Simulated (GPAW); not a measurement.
Consider BaO (P6_3/mmc).

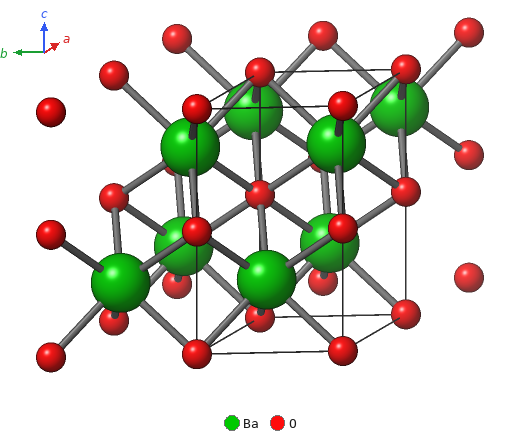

The structure (barium green, oxygen red). Bonds to atoms that aren't drawn are left out. 2×2×1 cells are drawn. Some periodic images of atoms are drawn too.

```xyz
4
Lattice="3.8186 0.0000 0.0000 -1.9093 3.3070 0.0000 0.0000 0.0000 6.6542" Properties=species:S:1:pos:R:3 pbc="T T T"
Ba    1.9093    1.1023    4.9906
Ba    0.0000    2.2047    1.6635
O     0.0000    0.0000    0.0000
O     0.0000    0.0000    3.3271
```

Absorber: atom 3, with 6 Ba at 2.76 Å (octahedral, site symmetry -3m). Method: GPAW, LDA, full core hole (charged cell), 12-atom cell with 6.6 Å between holes, 3×3×3 k points, dipole transitions, Gaussian full width 0.9 eV up to 4 eV, rising linearly to 3.5 eV at 25 eV.

Q: What does the O K edge look like?

Main maxima up to 24 eV above the zero (height): 2.1 eV (1.91), 3.7 eV (1.75), 4.7 eV (1.73), 10.4 eV (0.92), 13.8 eV (1.08) and 21.1 eV (1.05). A K edge sees empty p states on the absorber. The total-energy difference plus the lowest empty eigenvalue puts the zero at 533.57 eV. One term is added: -8.83 eV, since the hole is spin-paired here and a spin-polarised one costs that much less in the free atom (computed apart). The photon energy is then 524.74 eV. The functional and the charged cell's background leave an error in such absolute values: in the free atom LDA prices this hole 4.1 eV below PBE (computed apart), and PBE is itself good to a few eV.

The O K spectrum (energy from the lowest empty level; intensity scaled to a mean of 1 over the first 20 eV; polarised curves are means over the symmetry-equivalent atoms):

```csv
E (eV),isotropic,ε ⊥ c,ε ∥ c
-2.0,0.00,0.00,0.00
-0.5,0.01,0.00,0.02
1.0,0.70,0.55,1.02
2.5,1.77,2.31,0.68
4.0,1.68,1.54,1.97
5.5,1.26,1.01,1.75
7.0,0.64,0.51,0.91
8.5,0.69,0.58,0.91
10.0,0.91,1.00,0.74
11.5,0.85,0.87,0.79
13.0,1.00,1.04,0.92
14.5,1.01,1.02,0.98
16.0,0.91,0.95,0.84
17.5,0.79,0.88,0.60
19.0,0.75,0.78,0.68
20.5,1.01,0.95,1.14
22.0,0.98,0.93,1.09
23.5,0.78,0.79,0.77
25.0,0.70,0.70,0.72
26.5,0.72,0.66,0.84
28.0,0.78,0.69,0.95
29.5,0.76,0.71,0.87
```

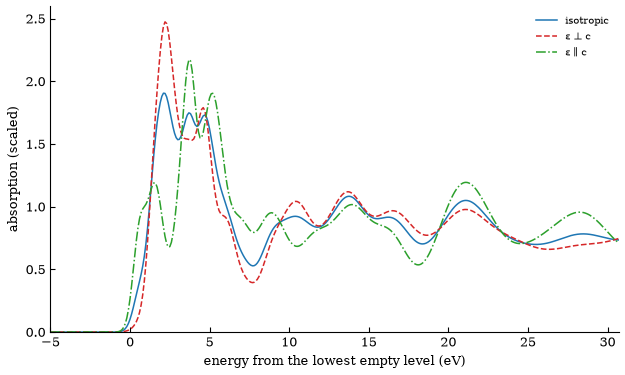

The O K edge.

The mesh is coarse (0.37 Å⁻¹ between points), so small maxima may be mesh ripples. The structure is a computed Materials Project entry and may be a hypothetical form.

Measured cost of the runs behind these results (GPAW, LDA, BaO, cutoff 500 eV), all on 2 MPI ranks of Arm Neoverse V2, shared host:

| run | atoms | k-mesh | spectrum's k-mesh | empty bands | core hole | wall time |
| --- | --- | --- | --- | --- | --- | --- |
| SCF | 4 | 8×8×4 | – | – | – | 30 s |
| core-level spectrum | 12 | 2×2×2 | 3×3×3 | 153 | FCH | 5.5 min |

[Banner, clock and machine lines of the logs are left out without a mark of their own.]

[Logs are printed without paths, hosts, clocks, repeated set-up lines and the standing remarks that a program may print on its own settings, such as how far it seeks lower states.]

[Hosts, paths, dates, database ids (printed as entryN), source tags and the programs' standing remarks are cut or masked in the printed files.]

[Lists of maxima count a maximum above −3 eV only where it reaches 4 % of the highest in the window and stands out from its surroundings by 2 % of it (1.5 % where it reaches 55 %); shoulders and weaker maxima are passed over, and of the rest the first, up to two pre-edge ones and the few strongest are named.]
